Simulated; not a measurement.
# C₆H₆: one molecule under many settings, part 2 of 2

Gaussian basis; the settings change from run to run. The steps go on from the part before.

## (7) wB97X/def2-TZVPD

The input, in.yaml:

```yaml
crystal:
  periodic: [false, false, false]
  atoms:
    - {symbol: C, position_ang: [-0.771029, -1.792637, 2.705159]}
    - {symbol: C, position_ang: [-0.436697, -1.014708, 1.533158]}
    - {symbol: C, position_ang: [-0.157368, -0.364987, 0.553759]}
    - {symbol: C, position_ang: [0.157673, 0.367341, -0.552110]}
    - {symbol: C, position_ang: [0.436883, 1.016061, -1.532206]}
    - {symbol: C, position_ang: [0.770960, 1.792118, -2.705521]}
    - {symbol: H, position_ang: [0.072203, -2.415877, 3.014876]}
    - {symbol: H, position_ang: [-1.621559, -2.450882, 2.508421]}
    - {symbol: H, position_ang: [-1.035262, -1.143030, 3.543955]}
    - {symbol: H, position_ang: [1.851387, 1.941443, -2.781480]}
    - {symbol: H, position_ang: [0.296767, 2.776693, -2.671714]}
    - {symbol: H, position_ang: [0.436041, 1.288436, -3.616305]}
basis:
  gaussian: {orbitals: def2-TZVPD}
hamiltonian: {xc: {name: wB97X}}
output: {forces: true}
```

On the command line:

```console
dft run in.yaml --threads 4 --pin off --events-out ev --progress --plain --max-ram 10444MiB
```

The program printed (excerpt; [...] marks lines left out):

```text
Functional definition: wB97X
  name "wB97X"
  cite "Chai & Head-Gordon, J. Chem. Phys. 128, 084106 (2008) doi:10.1063/1.2834918"
  cite "Becke, J. Chem. Phys. 107, 8554 (1997) doi:10.1063/1.475007"
[...]
  # The coefficients of nought are those of the uniform gas.
[...]
      + exact_x_lr(omega)
[...]
      + integral(e_c_pw_opposite_spin*poly(b97_u_opposite, 1, cos1, cos2, cos3, cos4))
1350 factors; their error is unknown
484 factors; integrals over basis functions are off by at most 1.8e-5 eV
[...]
mean field -6316.99348530 eV, -232.1452287727 hartree, gradient 3.4e-5 eV, S^2 0.000000; 0 other end points of the search recorded, 2 dependent functions left out
[...]
reference -6316.99344546 eV, -232.1452273087 hartree; 21, 21 occupied and 253, 253 virtual orbitals, 1350 factors
Total energy: -6316.99344546 eV, -232.1452273087 hartree
[...]
Atom 2 at    -0.157368    -0.364987     0.553759 Å, force    -0.332708    -0.774038     1.164635 eV/Å
Atom 3 at     0.157673     0.367341    -0.552110 Å, force     0.332604     0.772918    -1.165388 eV/Å
Atom 4 at     0.436883     1.016061    -1.532206 Å, force    -0.229046    -0.532083     0.803043 eV/Å
Atom 5 at     0.770960     1.792118    -2.705521 Å, force     0.101385     0.235464    -0.355265 eV/Å
Atom 6 at     0.072203    -2.415877     3.014876 Å, force    -0.042479     0.042236    -0.029118 eV/Å
Atom 7 at    -1.621559    -2.450882     2.508421 Å, force     0.049898     0.044104    -0.001615 eV/Å
Atom 8 at    -1.035262    -1.143030     3.543955 Å, force     0.017897    -0.027023    -0.058202 eV/Å
Atom 9 at     1.851387     1.941443    -2.781480 Å, force    -0.062417    -0.016349     0.016434 eV/Å
Atom 10 at     0.296767     2.776693    -2.671714 Å, force     0.022275    -0.061874     0.010664 eV/Å
Atom 11 at     0.436041     1.288436    -3.616305 Å, force     0.014677     0.019311     0.062073 eV/Å
Dipole moment:    -0.000067    -0.000518    -0.000361 e Å
```

Wall time 14 s (4 threads of Intel Xeon Platinum 8259CL at 2.50GHz, shared host); peak memory 0.95 GiB.

Largest force 1.437 eV/Å, dipole 0.00 D.

## (8) B2PLYP/def2-mTZVP

Options: unrestricted orbitals, atoms shaken by 0.15 Å, the search for lower states set to light.

The input, in.yaml:

```yaml
crystal:
  periodic: [false, false, false]
  atoms:
    - {symbol: C, position_ang: [-0.514700, -1.858566, 2.739682]}
    - {symbol: C, position_ang: [-0.437443, -1.054462, 1.452676]}
    - {symbol: C, position_ang: [-0.202957, -0.442198, 0.658412]}
    - {symbol: C, position_ang: [0.169268, 0.531493, -0.633687]}
    - {symbol: C, position_ang: [0.349826, 0.953371, -1.478148]}
    - {symbol: C, position_ang: [0.718100, 1.629589, -2.619594]}
    - {symbol: H, position_ang: [-0.010245, -2.499298, 2.775434]}
    - {symbol: H, position_ang: [-1.780228, -2.451358, 2.569167]}
    - {symbol: H, position_ang: [-1.179016, -1.076566, 3.576312]}
    - {symbol: H, position_ang: [1.866334, 1.795339, -2.762943]}
    - {symbol: H, position_ang: [0.422367, 2.613727, -2.644305]}
    - {symbol: H, position_ang: [0.384324, 1.395868, -3.628835]}
basis:
  gaussian: {orbitals: def2-mTZVP}
magnetization: {spin_polarized: true, initial_magnetization: 0}
hamiltonian: {xc: {name: B2PLYP}}
scf: {lower_state_search: light}
output: {forces: true}
```

The command is unchanged.

The program printed (excerpt; [...] marks lines left out):

```text
Functional definition: B2PLYP
  name "B2PLYP"
  cite "Grimme, J. Chem. Phys. 124, 034108 (2006) doi:10.1063/1.2148954"
  cite "Becke, Phys. Rev. A 38, 3098 (1988) doi:10.1103/PhysRevA.38.3098"
  cite "Lee, Yang & Parr, Phys. Rev. B 37, 785 (1988) doi:10.1103/PhysRevB.37.785"
[...]
1267 factors; integrals over basis functions are off by at most 1.1e-3 eV
[...]
mean field -6290.95552780 eV, -231.1883514840 hartree, gradient 4.6e-6 eV, S^2 0.000000; 0 other end points of the search recorded, 0 dependent functions left out
6 core orbitals not correlated: weight in the atoms' cores, before any rotation towards them, 1.000 or more for the frozen orbitals, at most 0.000 for the correlated occupied ones
reference -6290.95573604 eV, -231.1883591366 hartree; 15, 15 occupied and 111, 111 virtual orbitals, 1267 factors
second order -24.94125910 eV of doubles, -0.00000000 eV of singles
[...]
Atom 2 at    -0.202957    -0.442198     0.658412 Å, force     8.069258    22.052313   -28.588373 eV/Å
Atom 3 at     0.169268     0.531493    -0.633687 Å, force   -11.891783   -27.771092    51.196163 eV/Å
Atom 4 at     0.349826     0.953371    -1.478148 Å, force     9.759624    22.244496   -44.485929 eV/Å
Atom 5 at     0.718100     1.629589    -2.619594 Å, force     3.696319     1.371974    -3.782033 eV/Å
Atom 6 at    -0.010245    -2.499298     2.775434 Å, force    13.881895   -16.410331     2.445922 eV/Å
Atom 7 at    -1.780228    -2.451358     2.569167 Å, force     3.681957     1.031662     0.218642 eV/Å
Atom 8 at    -1.179016    -1.076566     3.576312 Å, force     3.521722    -2.568107    -1.697041 eV/Å
Atom 9 at     1.866334     1.795339    -2.762943 Å, force    -1.751071    -0.857336     0.558608 eV/Å
Atom 10 at     0.422367     2.613727    -2.644305 Å, force    -1.002620     2.591585     0.787956 eV/Å
Atom 11 at     0.384324     1.395868    -3.628835 Å, force    -0.265097    -1.362335     0.236791 eV/Å
Dipole moment:     0.005647     0.047382    -0.007806 e Å
```

Wall time 12 s (4 threads of Intel Xeon Platinum 8259CL at 2.50GHz, shared host); peak memory 0.85 GiB.

Largest force 59.445 eV/Å, dipole 0.23 D, ⟨S²⟩ 0.000.

## (9) SPW92/x2c-TZVPPall

This run has density fitting with def2-universal-jkfit.

The input, in.yaml:

```yaml
crystal:
  periodic: [false, false, false]
  atoms:
    - {symbol: C, position_ang: [-0.771029, -1.792637, 2.705159]}
    - {symbol: C, position_ang: [-0.436697, -1.014708, 1.533158]}
    - {symbol: C, position_ang: [-0.157368, -0.364987, 0.553759]}
    - {symbol: C, position_ang: [0.157673, 0.367341, -0.552110]}
    - {symbol: C, position_ang: [0.436883, 1.016061, -1.532206]}
    - {symbol: C, position_ang: [0.770960, 1.792118, -2.705521]}
    - {symbol: H, position_ang: [0.072203, -2.415877, 3.014876]}
    - {symbol: H, position_ang: [-1.621559, -2.450882, 2.508421]}
    - {symbol: H, position_ang: [-1.035262, -1.143030, 3.543955]}
    - {symbol: H, position_ang: [1.851387, 1.941443, -2.781480]}
    - {symbol: H, position_ang: [0.296767, 2.776693, -2.671714]}
    - {symbol: H, position_ang: [0.436041, 1.288436, -3.616305]}
basis:
  gaussian: {orbitals: x2c-TZVPPall, fitting: {mean_field: def2-universal-jkfit}}
hamiltonian: {xc: {name: SPW92}}
output: {forces: true}
```

Same command.

The program printed (excerpt; [...] marks lines left out):

```text
Functional definition: SPW92
  name "SPW92"
  cite "Dirac, Proc. Camb. Phil. Soc. 26, 376 (1930) doi:10.1017/S0305004100016108"
  cite "Slater, Phys. Rev. 81, 385 (1951) doi:10.1103/PhysRev.81.385"
  cite "Perdew & Wang, Phys. Rev. B 45, 13244 (1992) doi:10.1103/PhysRevB.45.13244"
[...]
558 factors; integrals over basis functions are off by at most 9.6e-1 eV
[...]
mean field -6262.31868214 eV, -230.1359668168 hartree, gradient 5.5e-5 eV, S^2 0.000000; 0 other end points of the search recorded, 0 dependent functions left out
[...]
reference -6262.31872788 eV, -230.1359684974 hartree; 21, 21 occupied and 249, 249 virtual orbitals, 558 factors
Total energy: -6262.31872788 eV, -230.1359684974 hartree
Relativity: scalar
Atom 0 at    -0.771029    -1.792637     2.705159 Å, force     0.180155     0.419351    -0.631115 eV/Å
[...]
Atom 2 at    -0.157368    -0.364987     0.553759 Å, force     0.314141     0.730079    -1.104440 eV/Å
Atom 3 at     0.157673     0.367341    -0.552110 Å, force    -0.314150    -0.730141     1.104417 eV/Å
Atom 4 at     0.436883     1.016061    -1.532206 Å, force     0.281105     0.653257    -0.987741 eV/Å
Atom 5 at     0.770960     1.792118    -2.705521 Å, force    -0.179927    -0.417838     0.632209 eV/Å
Atom 6 at     0.072203    -2.415877     3.014876 Å, force     0.218461    -0.175315     0.097731 eV/Å
Atom 7 at    -1.621559    -2.450882     2.508421 Å, force    -0.229431    -0.184578    -0.036107 eV/Å
Atom 8 at    -1.035262    -1.143030     3.543955 Å, force    -0.074355     0.161394     0.237597 eV/Å
Atom 9 at     1.851387     1.941443    -2.781480 Å, force     0.290243     0.049989    -0.035881 eV/Å
Atom 10 at     0.296767     2.776693    -2.671714 Å, force    -0.120901     0.270841    -0.006862 eV/Å
Atom 11 at     0.436041     1.288436    -3.616305 Å, force    -0.084020    -0.122671    -0.256700 eV/Å
Dipole moment:    -0.000072    -0.000536    -0.000375 e Å
```

It took 2.5 s on 4 threads of Intel Xeon Platinum 8259CL at 2.50GHz, shared host; peak memory 0.53 GiB.

Largest force 1.361 eV/Å, dipole 0.00 D.

## (10) CCSD(T)/cc-pVDZ

Options: unrestricted orbitals, high accuracy.

Changes to in.yaml since step 9:

```diff
@@ -16,4 +16,6 @@
 basis:
-  gaussian: {orbitals: x2c-TZVPPall, fitting: {mean_field: def2-universal-jkfit}}
-hamiltonian: {xc: {name: SPW92}}
-output: {forces: true}
+  gaussian: {orbitals: cc-pVDZ}
+magnetization: {spin_polarized: true, initial_magnetization: 0}
+hamiltonian: {xc: {name: HF}}
+correlation: {method: ccsd_t}
+accuracy: high
```

Launched as before.

The program printed (excerpt; [...] marks lines left out):

```text
Functional definition: HF
  name "HF"
  cite "Fock, Z. Phys. 61, 126 (1930) doi:10.1007/BF01340294"
  parent pbe
[...]
2560 factors; integrals over basis functions are off by at most 2.7e-8 eV
[...]
mean field -6275.14978950 eV, -230.6075013148 hartree, gradient 1.9e-8 eV, S^2 0.265083; 4 other end points of the search recorded, 0 dependent functions left out
determinant -6275.14978950 eV, -230.6075013148 hartree, with singles and doubles -6297.44064738 eV, -231.4266752325 hartree
determinant -6275.12832358 eV, -230.6067124568 hartree, with singles and doubles -6297.46658194 eV, -231.4276283102 hartree
determinant -6275.14978950 eV, -230.6075013148 hartree, with singles and doubles -6297.44016035 eV, -231.4266573347 hartree
determinant -6275.12832358 eV, -230.6067124568 hartree, with singles and doubles -6297.46637154 eV, -231.4276205780 hartree
6 core orbitals not correlated: weight in the atoms' cores, before any rotation towards them, 1.000 or more for the frozen orbitals, at most 0.000 for the correlated occupied ones
reference -6275.12832358 eV, -230.6067124568 hartree; 15, 15 occupied and 93, 93 virtual orbitals, 2560 factors
second order -21.20774940 eV of doubles, -0.00000000 eV of singles
cycle   1  -22.33804479 eV  change    3.2e-6 eV  update   1.4e-6
[...]
cycle  12  -22.33804330 eV  change   -1.6e-9 eV  update  8.9e-10
perturbative correction -0.93727872 eV, -0.0344443577 hartree
Total energy: -6298.40364560 eV, -231.4620647645 hartree
```

Wall time 2.1 min (4 threads of Intel Xeon Platinum 8259CL at 2.50GHz, shared host); peak memory 2.6 GiB.

⟨S²⟩ 0.000, T1 0.011.

## (11) All runs side by side

```
                level  charge  multiplicity               geometry  functions  energy (eV)     time
       PBEsol/cc-pVTZ       0             1                 scaled        264    -6282.110    1.9 s
PBE-QIDH/x2c-TZVPPall       0             1                relaxed        270    -6309.880     16 s
 rPW86-PBE/cc-pVTZ-DK      -1             2                 scaled        264    -6334.533  3.6 min
    revPBE0/def2-TZVP       0             1  relaxed, point charge        222    -6316.608     23 s
   B2PLYP/aug-cc-pVTZ       0             1                relaxed        414    -6313.419     49 s
     wB97X/def2-TZVPD       0             1                relaxed        276    -6316.993     14 s
    B2PLYP/def2-mTZVP       0             1                 shaken        132    -6297.690     12 s
   SPW92/x2c-TZVPPall       0             1                relaxed        270    -6262.319    2.5 s
      CCSD(T)/cc-pVDZ       0             1                relaxed        114    -6298.404  2.1 min
```

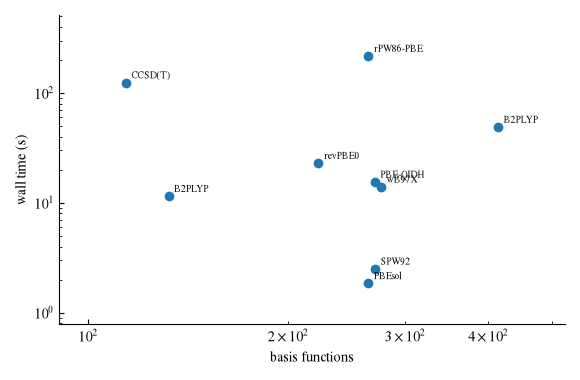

Wall time against the number of basis functions (shared host).

## (12) Outcome

The summary covers parts 1 to 2.

```
                                         quantity                          value
                                             runs                              9
                                         quickest          PBEsol/cc-pVTZ, 1.9 s
                                          slowest  rPW86-PBE/cc-pVTZ-DK, 3.6 min
spread of total energies, same state and geometry                        54.7 eV
                  dipole, same state and geometry                 0.00 to 0.00 D
```

Run time spans a factor of 118, from PBEsol/cc-pVTZ to rPW86-PBE/cc-pVTZ-DK. The jobs differ in tasks and options as well as level. The totals spread over 55 eV; they can't be compared across methods or bases. At the PBE0-D4/def2-TZVP geometry and in the same state, runs without warnings or point charges leave forces up to 1.44 eV/Å (wB97X/def2-TZVPD), against 59.4 eV/Å where the atoms were moved.
